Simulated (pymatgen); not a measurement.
# Na₂CS₃ seen with X-rays and with neutrons

Na₂CS₃ (space group C2/c, No. 15), a = 10.164 Å, b = 6.395 Å, c = 8.629 Å and β = 107.2° (computed by DFT). Both patterns were computed from this one structure by kinematic theory, for X-rays of 0.7293 Å and neutrons of 1.494 Å (nuclear scattering alone). The axis Q = 4π sin θ/λ doesn’t depend on the wavelength, so lines of the same planes stand at the same place.

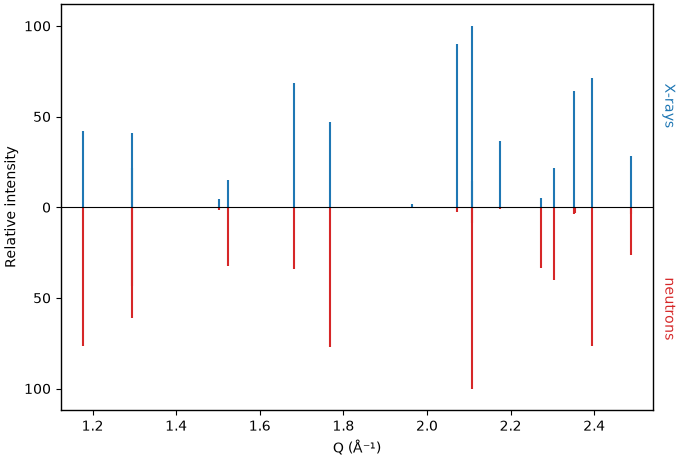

(311̄), at d = 2.982 Å, is the strongest line with both in the range shown. (110) goes from 42 % with X-rays to 76 % with neutrons. (112) goes from 90 % with X-rays to 3 % with neutrons. X-rays scatter from electrons, so S with 16 of them outweighs C with 6, and the atoms' scattering falls off towards high Q. Neutrons scatter from nuclei, without such a fall-off, and with scattering lengths that have nothing to do with the number of electrons: 2.8 fm for S, 3.6 fm for Na and 6.6 fm for C. The X-ray pattern was computed with the atoms at rest, the neutron pattern with B factors of 0.8 to 1.3 Å². Both patterns are scaled to their strongest line in the range shown; lines under about 0.5 % are missing. The structure is taken as given: this run doesn't tell whether it is the form that the compound takes at room conditions.

Measured cost of the runs behind these results (pymatgen, Na2CS3), all on 1 thread of AMD EPYC 7R43 (Zen 3), shared host:

| run | wall time |
| --- | --- |
| X-ray powder pattern | 5.4 s |
| neutron powder pattern | 6.1 s |
